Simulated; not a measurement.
# Optical spectrum of ZnS (Wurtzite-2H), level by level

How far do the settings move the optical read-outs of ZnS (Wurtzite-2H)? The cell comes from an older database entry, whose edges can differ from later determinations, mostly by under a per cent.

Method: DFT, PBE, plane-wave PAW, default files, scalar-relativistic, independent-particle optical response without local fields.

The database entry behind the starting cell differs from later determinations by our own check (about 0.4 % short), so it need not match the best structure at ambient conditions.

**1. The structure**

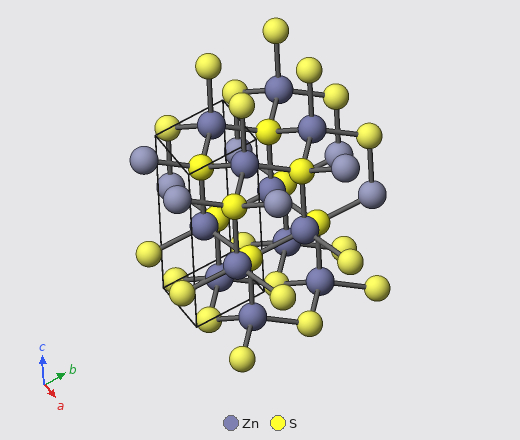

The starting structure, seen from a free direction (zinc blue, sulfur yellow). 2×2×1 cells are drawn. Some periodic images of atoms are drawn too.

As a file:

```cif
data_structure
_symmetry_space_group_name_H-M 'P6_3mc'
_symmetry_Int_Tables_number 186
_cell_length_a 3.8110
_cell_length_b 3.8110
_cell_length_c 6.2340
_cell_angle_alpha 90.000
_cell_angle_beta 90.000
_cell_angle_gamma 120.000
_cell_volume 78.41
loop_
_atom_site_label
_atom_site_type_symbol
_atom_site_symmetry_multiplicity
_atom_site_Wyckoff_symbol
_atom_site_fract_x
_atom_site_fract_y
_atom_site_fract_z
_atom_site_occupancy
Zn1 Zn 2 b 0.66667 0.33333 0.50000 1
S1 S 2 b 0.66667 0.33333 0.88500 1
```

**2. Spectrum**

With the density converged, the vertical transitions are summed over the zone.

input.yaml

```yaml
crystal:
  lattice:
    - [3.811, 0.0, 0.0]
    - [-1.9055, 3.3004228138, 0.0]
    - [0.0, 0.0, 6.234]
  atoms:
    - { symbol: Zn, position: [0.6666666667, 0.3333333333, 0.5] }
    - { symbol: Zn, position: [0.3333333333, 0.6666666667, 0.0] }
    - { symbol: S, position: [0.6666666667, 0.3333333333, 0.885] }
    - { symbol: S, position: [0.3333333333, 0.6666666667, 0.385] }
kpoints:
  mp_grid: { grid: [7, 7, 4] }
scf:
  occupations: { method: fixed }
hamiltonian:
  xc: pbe
  pseudopotentials: { kind: paw }
output:
  optics:
    e_range: [0, 22]
    de: 0.05
    sigma: 0.2
    nscf_kmesh: { grid: [12, 12, 5] }
    bands: { spectra_wanted_up_to: 22 }
```

The run is started by

```console
dft run input.yaml --threads 4 --pin off --max-ram 8192MiB --backend cpu --events-out ev --progress --plain --runs-dir out
```

Numbers of over 12 decimals in the logs are rounded to 6 here.

Log:

```text
[...]
Crystal: 4 atoms, lattice volume = 78.411 Å³
Basis set: ecut = 420 eV, 1521 PW (Γ)
Bands: 22, of which v1, the nominal top of the filled ones, is band 18 counted from 1 (17 counted from 0)
[...]
Space group: P63mc (ITA 186), of the structure as read, at distance tolerance 4.3e-5 Å
k-points: 24 of 196 (time reversal used)
[...]
preconditioner: auto → Resta (q_TF=auto, 2.396 Å⁻¹)  ε∞=6.6  [insulator: Δε(μ)=2.242 eV  Ē_g=10.669 eV  n_scr=22 (ndim 8)  ℏωp=25.2 eV  f_vac=0.040  ε∞_Penn≈6.6]
[...]
SCF 1 converged in 9 iterations: F = -8445.419758 eV  dr2 = 6.93e-12
[...]
SCF converged after 9 iterations
Free energy (F): -8445.419758 eV
[...]
Fermi energy:    5.866352 eV
[...]
(head of the table of spectra)
# eps_inf(xx yy zz) = 6.233880 6.233880 6.279093
# eps_inf_bands = all
# eps_inf_summed_bands(xx yy zz) = 6.173221 6.173221 6.217949
# eps_inf_completed(xx yy zz) = 6.233880 6.233880 6.279093
# k_sum = mesh_cells
# eps2_relative_error = 0.0009
# eps_inf_relative_error = 0.0037
# f_sum_n_eff(xx yy zz) = 18.005411 18.005411 17.956157 of n_electrons = 36.000000
# f_sum_n_eff_momentum_only(xx yy zz) = 19.539897 19.539897 19.429319
# n_bands = 61
# n_bands_set_by = photon_energy
# valid_up_to_ev = 32.269128
# evaluated_top_ev = 48.850000
# all_electron_strengths = true
# band_completion = completed
# lanczos_steps = 8
# wanted_up_to_ev = 22.000000
# change_inside_cells = 0.0002 (estimated)
```

Wall time 16 s (4 threads of AMD EPYC 9R45, shared host); peak memory 1 GiB; 62 s of CPU time.

This step gave:

- electronic dielectric constant ε∞, mean over x, y and z (by symmetry where fewer were run): 6.249
- absorption onset, first axis (α over 10⁴ cm⁻¹, or the direct gap if that lies higher): 2.278 eV
- main peak of Im epsilon, first axis: 6.927 eV
- centre of weight of the strongest loss peak in the window: 18.06 eV
- photocurrent from vertical transitions in a film 500 nm thick on a perfect mirror (two passes), AM1.5G, no front reflection, all carriers collected: 8.907 mA/cm²
- least direct gap on the mesh: 2.247 eV
- bands summed: 61
- spectra valid up to: 32.27 eV
- program's estimate of the k-sum error in Im epsilon: 0.09 %
- electrons in the f-sum: 18.01

The Im ε has structure finer than the step of the table below, so its rows give means over 1 eV, whole bins alone (the curve runs from 0 to 22 eV). Peaks (eV: height): E ∥ x or y 5.8: 11.4, 7.0: 11.8; E ∥ z 5.3: 11.7, 6.8: 12.4.

Im ε against photon energy; means over each step:

| photon energy (eV) | E ∥ x or y | E ∥ z |
| --- | --- | --- |
| 1 | 0 | 0 |
| 2 | 0.119 | 0.146 |
| 3 | 0.965 | 1.17 |
| 4 | 2.92 | 2.41 |
| 5 | 8.14 | 10.4 |
| 6 | 9.97 | 8.38 |
| 7 | 10.2 | 10.0 |
| 8 | 6.45 | 6.03 |
| 9 | 4.16 | 3.94 |
| 10 | 3.22 | 3.23 |
| 11 | 2.03 | 2.08 |
| 12 | 1.41 | 1.42 |
| 13 | 1.05 | 1.04 |
| 14 | 0.775 | 0.868 |
| 15 | 0.643 | 0.718 |
| 16 | 0.473 | 0.493 |
| 17 | 0.449 | 0.423 |
| 18 | 0.394 | 0.353 |
| 19 | 0.409 | 0.433 |
| 20 | 0.324 | 0.359 |
| 21 | 0.261 | 0.275 |

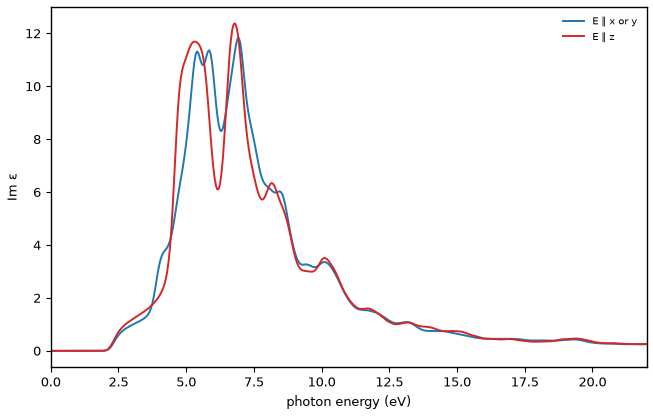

Im ε against photon energy.

**3. Sum at the mesh points, 10×10×5**

Without k·p interpolation the sum runs over the mesh points alone, as most programs do it; it is cheaper and noisier.

input.yaml, as its differences from that of step 2:

```diff
@@ -22,3 +22,4 @@
     sigma: 0.2
-    nscf_kmesh: { grid: [12, 12, 5] }
+    nscf_kmesh: { grid: [10, 10, 5] }
+    kdotp_interpolation: "off"
     bands: { spectra_wanted_up_to: 22 }
```

Log:

```text
[...]
Crystal: 4 atoms, lattice volume = 78.411 Å³
Basis set: ecut = 420 eV, 1521 PW (Γ)
Bands: 22, of which v1, the nominal top of the filled ones, is band 18 counted from 1 (17 counted from 0)
[...]
k-points: 24 of 196 (time reversal used)
[...]
SCF 1 converged in 9 iterations: F = -8445.419758 eV  dr2 = 6.93e-12
[...]
SCF converged after 9 iterations
Free energy (F): -8445.419758 eV
[...]
Fermi energy:    5.866352 eV
[...]
(head of the table of spectra)
# eps_inf(xx yy zz) = 6.247635 6.247635 6.302051
# eps_inf_bands = all
# eps_inf_summed_bands(xx yy zz) = 6.185708 6.185708 6.239715
# eps_inf_completed(xx yy zz) = 6.247635 6.247635 6.302051
# k_sum = mesh_points (output.optics.kdotp_interpolation: off)
# eps_inf_relative_error = 0.0039
# f_sum_n_eff(xx yy zz) = 17.894979 17.894979 17.854877 of n_electrons = 36.000000
# f_sum_n_eff_momentum_only(xx yy zz) = 19.478853 19.478853 19.378133
# n_bands = 60
# n_bands_set_by = photon_energy
# valid_up_to_ev = 32.107833
# evaluated_top_ev = 47.850000
# all_electron_strengths = true
# band_completion = completed
# lanczos_steps = 8
# wanted_up_to_ev = 22.000000
```

Wall time 3.2 s (4 threads); peak memory 0.52 GiB.

Numbers from this step:

| Property | Result |
| --- | --- |
| electronic dielectric constant ε∞, mean over x, y and z (by symmetry where fewer were run) | 6.266 |
| centre of weight of the strongest loss peak in the window | 18.05 eV |
| bands summed | 60 |
| spectra valid up to | 32.11 eV |
| electrons in the f-sum | 17.89 |

The sum runs over mesh points 0.20 Å⁻¹ apart with no interpolation, so peaks are partly noise of the mesh and static values carry its error.

The Im ε, E ∥ x or y has structure finer than the step of the table below, so its rows give means over 2 eV, whole bins alone (the curve runs from 0 to 22 eV). Peaks (eV: height): base run 5.8: 11.4, 7.0: 11.8; sum at the mesh points, 10×10×5 5.5: 12.8, 6.6: 12.4, 8.6: 6.92.

The runs together, line E ∥ x or y. Im ε, E ∥ x or y against photon energy; means over each step:

| photon energy (eV) | base run | sum at the mesh points, 10×10×5 |
| --- | --- | --- |
| 2 | 0.264 | 0.285 |
| 4 | 3.29 | 3.35 |
| 6 | 10.2 | 10.3 |
| 8 | 6.85 | 6.74 |
| 10 | 3.05 | 3.04 |
| 12 | 1.39 | 1.37 |
| 14 | 0.822 | 0.812 |
| 16 | 0.498 | 0.506 |
| 18 | 0.405 | 0.403 |
| 20 | 0.335 | 0.331 |

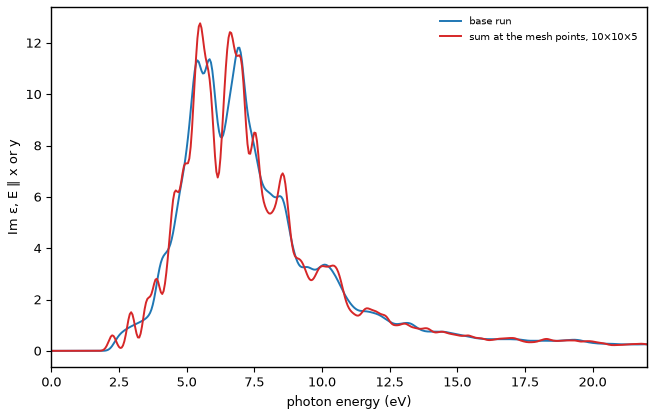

Im ε, E ∥ x or y, plotted against photon energy.

ε∞ goes from 6.25 to 6.27, the least direct gap stays at 2.25 eV and the centre of weight of the strongest loss peak stays at 18.1 eV, in 20 % of the base run's time.

**4. Norm-conserving files**

Norm-conserving potentials need a higher cutoff and treat the core region otherwise than PAW, so they check the potentials.

This step: DFT, PBE, plane waves, norm-conserving files, scalar-relativistic, independent-particle optical response without local fields.

input.yaml, as its differences from that of step 3:

```diff
@@ -16,3 +16,3 @@
   xc: pbe
-  pseudopotentials: { kind: paw }
+  pseudopotentials: { kind: nc }
 output:
@@ -22,4 +22,3 @@
     sigma: 0.2
-    nscf_kmesh: { grid: [10, 10, 5] }
-    kdotp_interpolation: "off"
+    nscf_kmesh: { grid: [12, 12, 5] }
     bands: { spectra_wanted_up_to: 22 }
```

Log:

```text
[...]
Crystal: 4 atoms, lattice volume = 78.411 Å³
Basis set: ecut = 1142.878222 eV, 6827 PW (Γ)
Bands: 32, of which v1, the nominal top of the filled ones, is band 26 counted from 1 (25 counted from 0)
[...]
k-points: 24 of 196 (time reversal used)
[...]
SCF 1 converged in 8 iterations: F = -11977.135118 eV  dr2 = 1.41e-8
[...]
SCF converged after 8 iterations
Free energy (F): -11977.135118 eV
[...]
Fermi energy:    7.394295 eV
[...]
(head of the table of spectra)
# eps_inf(xx yy zz) = 6.253428 6.253428 6.300225
# eps_inf_bands = all
# eps_inf_summed_bands(xx yy zz) = 6.183756 6.183756 6.230269
# eps_inf_completed(xx yy zz) = 6.253428 6.253428 6.300225
# k_sum = mesh_cells
# eps2_relative_error = 0.0010
# eps_inf_relative_error = 0.0037
# f_sum_n_eff(xx yy zz) = 19.384227 19.384227 19.331123 of n_electrons = 52.000000
# f_sum_n_eff_momentum_only(xx yy zz) = 27.347473 27.347473 27.375491
# n_bands = 71
# n_bands_set_by = photon_energy
# valid_up_to_ev = 33.409325
# evaluated_top_ev = 162.150000
# band_completion = completed
# lanczos_steps = 12
# wanted_up_to_ev = 22.000000
# change_inside_cells = 0.0002 (estimated)
```

Elapsed: 43 s, on 4 threads; peak memory 2.1 GiB.

This step gave:

```
electronic dielectric constant ε∞, mean over x, y and z (by symmetry where fewer were run)                                                          : 6.269
absorption onset, first axis (α over 10⁴ cm⁻¹, or the direct gap if that lies higher)                                                               : 2.283 eV
main peak of Im epsilon, first axis                                                                                                                 : 6.933 eV
centre of weight of the strongest loss peak in the window                                                                                           : 18.01 eV
photocurrent from vertical transitions in a film 500 nm thick on a perfect mirror (two passes), AM1.5G, no front reflection, all carriers collected : 8.857 mA/cm²
least direct gap on the mesh                                                                                                                        : 2.249 eV
bands summed                                                                                                                                        : 71
spectra valid up to                                                                                                                                 : 33.41 eV
program's estimate of the k-sum error in Im epsilon                                                                                                 : 0.1 %
electrons in the f-sum                                                                                                                              : 19.38
```

The Im ε, E ∥ x or y has structure finer than the step of the table below, so its rows give means over 1 eV, whole bins alone (the curve runs from 0 to 22 eV). Peaks (eV: height): base run 5.8: 11.4, 7.0: 11.8; norm-conserving files 5.8: 11.4, 7.0: 11.8.

The runs together, line E ∥ x or y. Table of Im ε, E ∥ x or y by photon energy; means over each step:

| photon energy (eV) | base run | norm-conserving files |
| --- | --- | --- |
| 1 | 0 | 0 |
| 2 | 0.119 | 0.116 |
| 3 | 0.965 | 0.959 |
| 4 | 2.92 | 2.90 |
| 5 | 8.14 | 8.09 |
| 6 | 9.97 | 9.96 |
| 7 | 10.2 | 10.2 |
| 8 | 6.45 | 6.50 |
| 9 | 4.16 | 4.20 |
| 10 | 3.22 | 3.24 |
| 11 | 2.03 | 2.06 |
| 12 | 1.41 | 1.43 |
| 13 | 1.05 | 1.07 |
| 14 | 0.775 | 0.788 |
| 15 | 0.643 | 0.658 |
| 16 | 0.473 | 0.487 |
| 17 | 0.449 | 0.463 |
| 18 | 0.394 | 0.407 |
| 19 | 0.409 | 0.421 |
| 20 | 0.324 | 0.336 |
| 21 | 0.261 | 0.272 |

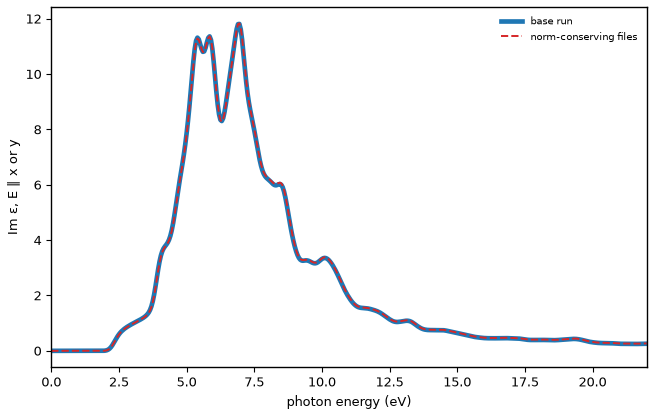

Im ε, E ∥ x or y, plotted against photon energy.

ε∞ goes from 6.25 to 6.27, the least direct gap stays at 2.25 eV, the onset stays at 2.28 eV and the main peak stays at 6.93 eV, at 2.7 times the base run's time.

**5. Cost and result**

Times are for 4 threads of AMD EPYC 9R45, shared host. Results by setting:

| no. | run | electronic dielectric constant ε∞, mean over x, y and z (by symmetry where fewer were run) | centre of weight of the strongest loss peak in the window (eV) | least direct gap on the mesh (eV) | time | memory (GiB) |
| --- | --- | --- | --- | --- | --- | --- |
| 1 | spectrum | 6.249 | 18.06 | 2.247 | 16 s | 1.0 |
| 2 | sum at the mesh points, 10×10×5 (k not converged) | 6.266 | 18.05 | 2.247 | 3.2 s | 0.52 |
| 3 | norm-conserving files | 6.269 | 18.01 | 2.249 | 43 s | 2.1 |

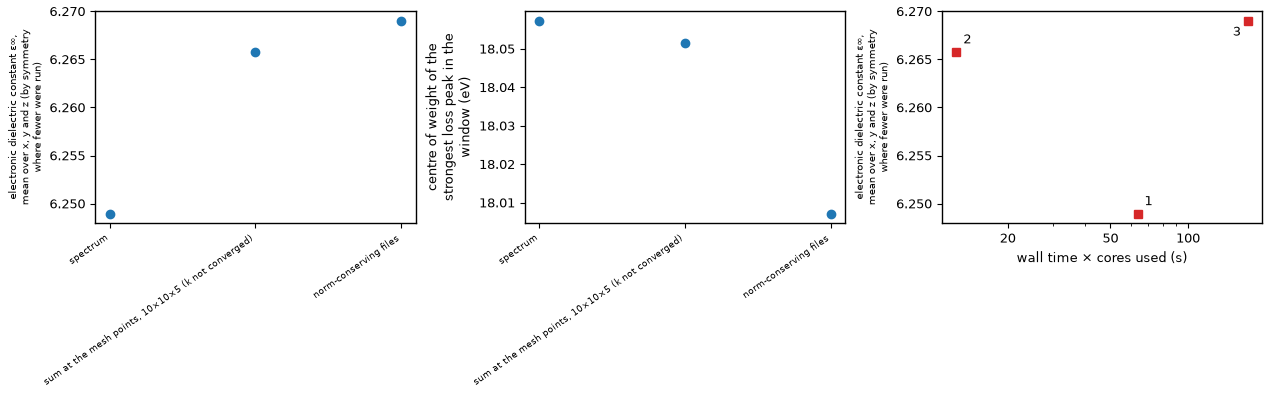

The series as plots; the last panel sets the first result against cost, with the runs numbered as in the table.

**6. Results**

```json
{
  "electronic dielectric constant ε∞, mean over x, y and z (by symmetry where fewer were run) (independent particles)": "6.25",
  "absorption onset, first axis (α over 10⁴ cm⁻¹, or the direct gap if that lies higher)": "2.28 eV",
  "main peak of Im epsilon, first axis": "6.93 eV",
  "centre of weight of the strongest loss peak in the window, first axis": "18.1 eV",
  "photocurrent from vertical transitions in a film 500 nm thick on a perfect mirror (two passes), AM1.5G, no front reflection, all carriers collected": "8.91 mA/cm²"
}
```

ε∞ changes by under 1 % in “norm-conserving files” and “sum at the mesh points, 10×10×5”. The absorption coefficient passes 10⁴ cm⁻¹ at 2.28 eV, inside the visible range. Excitons and phonon-assisted transitions are missing, and so are local fields; PBE gaps are as a rule too small, which pulls the onset down and ε∞ up. In the base run ε includes the program's bounded estimate of what the bands above those summed add.

[Logs are printed without paths, hosts, clocks, repeated set-up lines and the standing remarks that a program may print on its own settings, such as how far it seeks lower states.]

[Hosts, paths, dates, database ids (printed as entryN), source tags and the programs' standing remarks are cut or masked in the printed files.]
